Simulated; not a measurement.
# ZnCdSe₂: electron bands by LDA and PBEsol

ZnCdSe₂ (space group R3m, No. 160), a = 4.129 Å and c = 20.431 Å. The same cell and path were run with LDA and PBEsol. Each set has its zero at its own valence-band top.

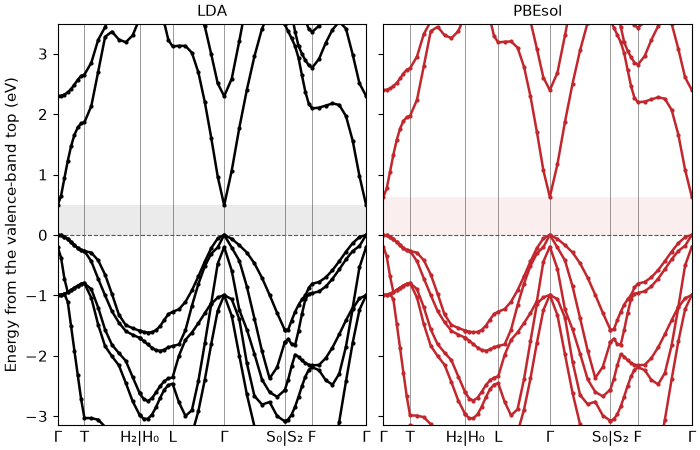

| functional | gap on the path (eV) | smallest vertical gap (eV) | valence top | conduction bottom |
| --- | --- | --- | --- | --- |
| LDA | 0.49 | 0.49 | Γ | Γ |
| PBEsol | 0.63 | 0.63 | Γ | Γ |

PBEsol gives the widest gap on this path, 0.63 eV, and LDA the narrowest, 0.49 eV: 0.14 eV apart. Both band edges stay at the same points. Spin–orbit coupling isn't included. The run says nothing on whether this crystal structure is the stable one.

Unless a measurement is named, the values are calculated.

Wall times of the underlying runs (ZnCdSe2, 4 atoms, k-mesh 12×12×12, cutoff 420 eV), all on 2 threads of Intel Xeon Platinum 8259CL at 2.50GHz (Skylake/Cascade Lake), shared host:

| run | level | dense mesh | wall time |
| --- | --- | --- | --- |
| cell relaxation | PBEsol | – | 1.8 min |
| SCF, dense-mesh levels and bands, from a saved state | PBEsol | 18×18×18 | 80 s |
| SCF | LDA | – | 38 s |
| SCF, dense-mesh levels and bands, from a saved state | LDA | 18×18×18 | 86 s |
